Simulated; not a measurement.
# CH₅ (doublet): the correlation ladder at distance C1–H5 along a hydrogen transfer = 1.164 Å, 6-31G, part 2 of 2

Gaussian basis; 6-31G, core rule «outside noble gas», up to 1 orbitals frozen.

## 9. CCSDTQ on ROHF

Input file in.yaml:

```yaml
crystal:
  periodic: [false, false, false]
  atoms:
    - {symbol: C, position_ang: [-0.143436, 0.000000, 0.000000]}
    - {symbol: H, position_ang: [-0.506642, 1.027301, 0.000000]}
    - {symbol: H, position_ang: [-0.506642, -0.513650, 0.889668]}
    - {symbol: H, position_ang: [-0.506642, -0.513650, -0.889669]}
    - {symbol: H, position_ang: [1.020564, 0.000000, 0.000000]}
    - {symbol: H, position_ang: [2.208564, 0.000000, 0.000000]}
basis:
  gaussian: {orbitals: 6-31G}
magnetization: {spin_polarized: false, initial_magnetization: 1}
correlation: {method: ccsdtq, electrons: outside_noble_gas}
```

The run is started by

```sh
> dft run in.yaml --threads 1 --pin off --events-out ev --progress --plain --max-ram 2393MiB
```

The log of the run, cut to the lines that bear on the results:

```text
Functional definition: HF
  name "HF"
  cite "Fock, Z. Phys. 61, 126 (1930) doi:10.1007/BF01340294"
  parent pbe
[...]
441 factors; integrals over basis functions are off by at most 1.0e-7 eV
[...]
mean field -1106.15801652 eV, -40.6505573263 hartree, gradient 5.3e-6 eV, S^2 0.750000; 1 other end points of the search recorded, 0 dependent functions left out
[...]
1 core orbitals not correlated: weight in the atoms' cores, before any rotation towards them, 1.000 or more for the frozen orbitals, at most 0.000 for the correlated occupied ones
reference -1106.15801652 eV, -40.6505573263 hartree; 5, 4 occupied and 13, 14 virtual orbitals, 441 factors
second order -2.80137323 eV of doubles, -0.04011819 eV of singles
cycle   1  -3.21856245 eV  change   -3.8e-1 eV  update   4.9e-2
[...]
cycle  13  -3.47205282 eV  change   -1.1e-7 eV  update   4.6e-7
Total energy: -1109.63006934 eV, -40.7781529140 hartree
```

Wall time 23 s (1 thread of Arm Neoverse V2, shared host); peak memory 0.29 GiB.

From the report: correlation -3.4721 eV; T1 0.017; largest double amplitude 0.05.

## 10. CASSCF and MRCISD+Q, 3 electrons in 3 orbitals

Changes to in.yaml since step 9:

```diff
@@ -12,2 +12,2 @@
 magnetization: {spin_polarized: false, initial_magnetization: 1}
-correlation: {method: ccsdtq, electrons: outside_noble_gas}
+correlation: {method: fic_mrcisd_q, electrons: outside_noble_gas, active_space: {window: {electrons: 3, orbitals: 3}}}
```

The command is unchanged.

The log of the run, cut to the lines that bear on the results:

```text
Functional definition: HF
  name "HF"
  cite "Fock, Z. Phys. 61, 126 (1930) doi:10.1007/BF01340294"
  parent pbe
[...]
287 factors; integrals over basis functions are off by at most 4.3e-4 eV
[...]
mean field -1106.15795241 eV, -40.6505549702 hartree, gradient 5.2e-6 eV, S^2 0.750000; 0 other end points of the search recorded, 0 dependent functions left out
reference -1106.15795241 eV, -40.6505549702 hartree; 6, 5 occupied and 13, 14 virtual orbitals, 287 factors
state -1106.67796721 eV, -40.6696651617 hartree
contracted CI cycle   1: correlation 0.00000000 eV, 0.0000000000 hartree, residual 1.36e1 eV
contracted CI cycle   2: correlation -2.67444982 eV, -0.0982842180 hartree, residual 2.62e0 eV
contracted CI cycle   3: correlation -2.78703831 eV, -0.1024217688 hartree, residual 6.12e-1 eV
contracted CI cycle   4: correlation -2.79373506 eV, -0.1026678698 hartree, residual 1.36e-1 eV
[...]
contracted CI cycle   5: correlation -2.87420314 eV, -0.1056250173 hartree, residual 7.36e-2 eV
contracted CI cycle   6: correlation -2.87432432 eV, -0.1056294705 hartree, residual 2.70e-2 eV
contracted CI cycle   7: correlation -2.87433887 eV, -0.1056300050 hartree, residual 8.07e-3 eV
contracted CI cycle   8: correlation -2.87434014 eV, -0.1056300520 hartree, residual 2.47e-3 eV
contracted CI cycle   9: correlation -2.87434025 eV, -0.1056300560 hartree, residual 7.72e-4 eV
state -1106.58762550 eV, -40.6663451652 hartree; corrected -1109.61325202 eV, -40.7775348888 hartree
state -1106.58762550 eV, -40.6663451652 hartree; corrected -1109.61325202 eV, -40.7775348888 hartree
the orbitals are reached from a further start. From the first start the search ends at -1106.67796699 eV, -40.6696651538 hartree
WARN: the results are in doubt because another end's mean lies 0.090 eV lower, and its corrected mean 0.009 eV higher
Total energy: -1109.61325202 eV, -40.7775348888 hartree
In doubt: another end's mean lies 0.090 eV lower, and its corrected mean 0.009 eV higher
```

Wall time 0.3 s (1 thread of Arm Neoverse V2, shared host).

From the report: 9 determinants; active occupations 1.98, 1.00, 0.02. The program marks this result as in doubt; its last lines say why.

## 11. CASSCF and NEVPT2, 3 electrons in 3 orbitals

Changes to in.yaml since step 10:

```diff
@@ -12,2 +12,2 @@
 magnetization: {spin_polarized: false, initial_magnetization: 1}
-correlation: {method: fic_mrcisd_q, electrons: outside_noble_gas, active_space: {window: {electrons: 3, orbitals: 3}}}
+correlation: {method: sc_nevpt2, electrons: outside_noble_gas, active_space: {window: {electrons: 3, orbitals: 3}}}
```

Same command.

The log of the run, cut to the lines that bear on the results:

```text
Functional definition: HF
  name "HF"
  cite "Fock, Z. Phys. 61, 126 (1930) doi:10.1007/BF01340294"
  parent pbe
[...]
287 factors; integrals over basis functions are off by at most 4.3e-4 eV
[...]
mean field -1106.15795241 eV, -40.6505549702 hartree, gradient 5.2e-6 eV, S^2 0.750000; 0 other end points of the search recorded, 0 dependent functions left out
reference -1106.15795241 eV, -40.6505549702 hartree; 6, 5 occupied and 13, 14 virtual orbitals, 287 factors
state -1106.67796721 eV, -40.6696651617 hartree
state -1106.67796721 eV, -40.6696651617 hartree; corrected -1109.11828789 eV, -40.7593452926 hartree
state -1106.58762550 eV, -40.6663451652 hartree
state -1106.58762550 eV, -40.6663451652 hartree; corrected -1109.05082494 eV, -40.7568660750 hartree
state -1106.67796721 eV, -40.6696651617 hartree; corrected -1109.11828789 eV, -40.7593452926 hartree
Total energy: -1109.11828789 eV, -40.7593452926 hartree
```

It took 0.15 s on 1 thread of Arm Neoverse V2, shared host.

From the report: 9 determinants; active occupations 1.98, 1.00, 0.02.

## 12. CASSCF and MRCISD+Q, 9 electrons in 9 orbitals

Changes to in.yaml since step 11:

```diff
@@ -12,2 +12,2 @@
 magnetization: {spin_polarized: false, initial_magnetization: 1}
-correlation: {method: sc_nevpt2, electrons: outside_noble_gas, active_space: {window: {electrons: 3, orbitals: 3}}}
+correlation: {method: fic_mrcisd_q, electrons: outside_noble_gas, active_space: {window: {electrons: 9, orbitals: 9}, shells: [{species: C, l: s, shell: 2}, {species: C, l: p, shell: 2}, {species: H, l: s, shell: 1}]}}
```

Same command.

The log of the run, cut to the lines that bear on the results:

```text
Functional definition: HF
  name "HF"
  cite "Fock, Z. Phys. 61, 126 (1930) doi:10.1007/BF01340294"
  parent pbe
[...]
441 factors; integrals over basis functions are off by at most 1.0e-7 eV
[...]
mean field -1106.15801652 eV, -40.6505573263 hartree, gradient 5.3e-6 eV, S^2 0.750000; 0 other end points of the search recorded, 0 dependent functions left out
reference -1106.15801652 eV, -40.6505573263 hartree; 6, 5 occupied and 13, 14 virtual orbitals, 441 factors
state -1108.53199468 eV, -40.7377994144 hartree
contracted CI cycle   1: correlation 0.00000000 eV, 0.0000000000 hartree, residual 8.16e0 eV
contracted CI cycle   2: correlation -1.02701777 eV, -0.0377422068 hartree, residual 1.75e0 eV
contracted CI cycle   3: correlation -1.07418664 eV, -0.0394756308 hartree, residual 3.08e-1 eV
contracted CI cycle   4: correlation -1.07559126 eV, -0.0395272496 hartree, residual 6.92e-2 eV
contracted CI cycle   5: correlation -1.07565784 eV, -0.0395296964 hartree, residual 1.45e-2 eV
contracted CI cycle   6: correlation -1.07566043 eV, -0.0395297916 hartree, residual 3.02e-3 eV
contracted CI cycle   7: correlation -1.07566055 eV, -0.0395297962 hartree, residual 5.93e-4 eV
state -1108.53199468 eV, -40.7377994144 hartree; corrected -1109.62786841 eV, -40.7780720315 hartree
Total energy: -1109.62786841 eV, -40.7780720315 hartree
Checks for a lower state left out: starts, orbital_swaps
```

Wall time 3.6 s (1 thread of Arm Neoverse V2, shared host); peak memory 0.31 GiB.

From the report: 8,036 determinants; active occupations 1.98, 1.98, 1.98, 1.97, 1.00, 0.02, 0.02, 0.02, 0.02.

## 13. CASSCF and NEVPT2, 9 electrons in 9 orbitals

Changes to in.yaml since step 12:

```diff
@@ -12,2 +12,2 @@
 magnetization: {spin_polarized: false, initial_magnetization: 1}
-correlation: {method: fic_mrcisd_q, electrons: outside_noble_gas, active_space: {window: {electrons: 9, orbitals: 9}, shells: [{species: C, l: s, shell: 2}, {species: C, l: p, shell: 2}, {species: H, l: s, shell: 1}]}}
+correlation: {method: sc_nevpt2, electrons: outside_noble_gas, active_space: {window: {electrons: 9, orbitals: 9}, shells: [{species: C, l: s, shell: 2}, {species: C, l: p, shell: 2}, {species: H, l: s, shell: 1}]}}
```

The command is unchanged.

The log of the run:

```text
Functional definition: HF
  name "HF"
  cite "Fock, Z. Phys. 61, 126 (1930) doi:10.1007/BF01340294"
  parent pbe
  exchange = exact_x
  correlation = 0
441 factors; integrals over basis functions are off by at most 1.0e-7 eV
mean field evaluation 1: about -1105.1268 eV, gradient 1.5e1 eV
mean field evaluation 2: about -1105.1226 eV, gradient 1.5e1 eV
mean field evaluation 4: about -1106.1061 eV, gradient 2.3e0 eV
mean field evaluation 8: about -1106.1580 eV, gradient 7.2e-3 eV
mean field -1106.15801652 eV, -40.6505573263 hartree, gradient 5.3e-6 eV, S^2 0.750000; 0 other end points of the search recorded, 0 dependent functions left out
reference -1106.15801652 eV, -40.6505573263 hartree; 6, 5 occupied and 13, 14 virtual orbitals, 441 factors
state -1108.53199468 eV, -40.7377994144 hartree
state -1108.53199468 eV, -40.7377994144 hartree; corrected -1109.37632571 eV, -40.7688280075 hartree
Total energy: -1109.37632571 eV, -40.7688280075 hartree
Checks for a lower state left out: starts, orbital_swaps
```

It took 2.2 s on 1 thread of Arm Neoverse V2, shared host.

From the report: 8,036 determinants; active occupations 1.98, 1.98, 1.98, 1.97, 1.00, 0.02, 0.02, 0.02, 0.02.

## 14. How many determinants matter

Natural occupations of the CASSCF valence state about the gap (report; correlated orbitals 1 to 9): 1.983, 1.977, 1.977, 1.974, 1.001, 0.024, 0.022, 0.022, 0.020. The count of effectively unpaired electrons, Σ n²(2 − n)², is 1.02; a single determinant of this spin has 1.

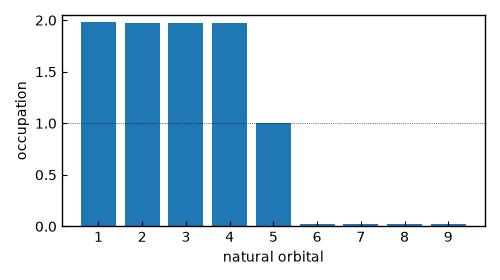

Natural occupations of the CASSCF valence state.

## 15. All levels against the top one

The yardstick is RCCSDTQ, where the cluster series has nearly closed. Rows without a time come out of other runs: HF, MP2 and CCSD of CCSD(T), CCSDT of CCSDT(Q), CASSCF and MRCISD of the multireference runs. The times of RCCSD(T), UCCSD(T) include forces.

| method | energy from the lowest RHF (meV) | from RCCSDTQ (meV) | time |
| --- | --- | --- | --- |
| RHF | 0.0 | +3472.1 |  |
| UHF | -85.6 | +3386.5 |  |
| RMP2 | -2841.4 | +630.7 |  |
| UMP2 | -2848.4 | +623.7 |  |
| CISD | -3265.1 | +207.0 | 0.33 s |
| RCCSD | -3412.3 | +59.8 |  |
| UCCSD | -3413.3 | +58.8 |  |
| RCCSD(T) | -3462.6 | +9.5 | 0.42 s |
| UCCSD(T) | -3462.5 | +9.6 | 0.42 s |
| BCCD(T) | -3462.6 | +9.5 | 0.36 s |
| RCCSDT | -3469.7 | +2.4 |  |
| UCCSDT | -3469.7 | +2.4 |  |
| RCCSDT(Q) | -3472.3 | -0.2 | 2.4 s |
| UCCSDT(Q) | -3472.3 | -0.2 | 2.1 s |
| RCCSDTQ | -3472.1 | 0 | 23 s |
| CASSCF pair | -520.0 | +2952.1 |  |
| NEVPT2 pair | -2960.3 | +511.8 | 0.15 s |
| CASSCF valence | -2374.0 | +1098.1 |  |
| NEVPT2 valence | -3218.4 | +253.7 | 2.2 s |
| MRCISD valence | -3449.7 | +22.4 |  |
| MRCISD+Q valence | -3469.9 | +2.2 | 3.6 s |

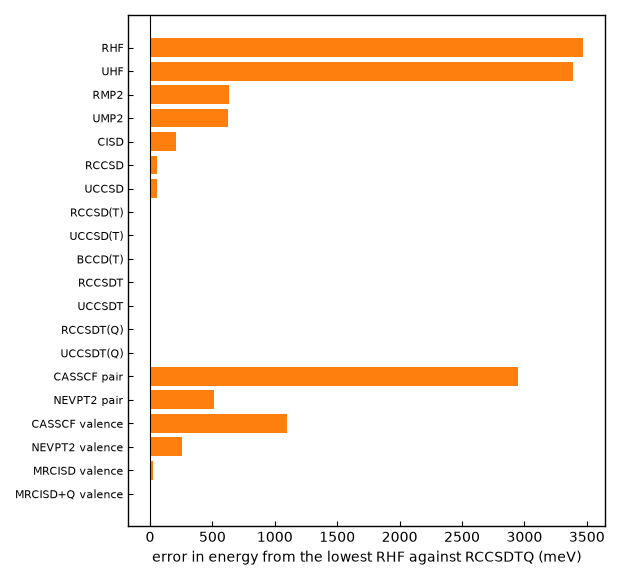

How far each level lands from RCCSDTQ.

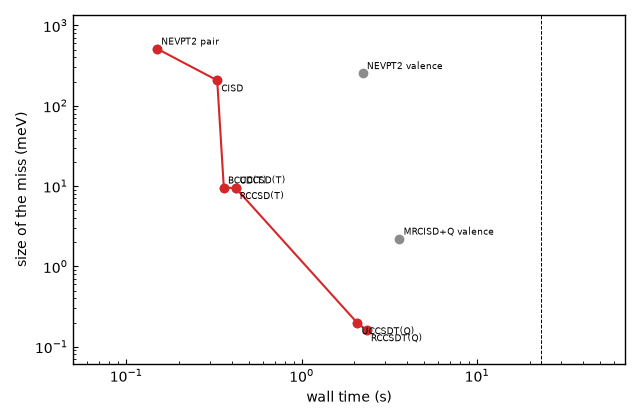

Accuracy for the time spent; red marks the levels that beat every quicker one drawn (of those quicker than the yardstick), and the dashed line is the time of RCCSDTQ. Times are from a shared host. Runs this short are mostly start-up, so their order is noise.

Not comparable, so not listed: CASSCF and MRCISD+Q, 3 electrons in 3 orbitals (they don't share determinant, frozen orbitals or solution with the rows shown, or repeat one).

## 16. What came out

The summary covers parts 1 to 2.

| quantity | value |
| --- | --- |
| RCCSDTQ below the RHF energy | -3.4721 eV |
| RMP2 from RCCSDTQ | +630.7 meV |
| UMP2 from RCCSDTQ | +623.7 meV |
| RCCSD from RCCSDTQ | +59.8 meV |
| RCCSD(T) from RCCSDTQ | +9.5 meV |
| UCCSD(T) from RCCSDTQ | +9.6 meV |
| RCCSDT(Q) from RCCSDTQ | -0.2 meV |
| UCCSDT(Q) from RCCSDTQ | -0.2 meV |
| NEVPT2 pair from RCCSDTQ | +511.8 meV |
| NEVPT2 valence from RCCSDTQ | +253.7 meV |
| MRCISD+Q valence from RCCSDTQ | +2.2 meV |
| levels within 1 kcal/mol (43 meV) | RCCSD(T), UCCSD(T), BCCD(T), RCCSDT, UCCSDT, RCCSDT(Q), UCCSDT(Q), MRCISD valence, MRCISD+Q valence |
| T1 diagnostic | 0.017 |
| effectively unpaired electrons | 1.02 |

RCCSD(T) misses by +9.5 meV, 0.3 % of the correlation energy. One determinant dominates. Of the multireference levels listed MRCISD+Q valence comes nearest in total energy (+2.2 meV), which doesn't show that its space is the better one. These misses are within one basis, not against nature; the frozen cores of restricted and unrestricted runs differ, which can shift their rows.
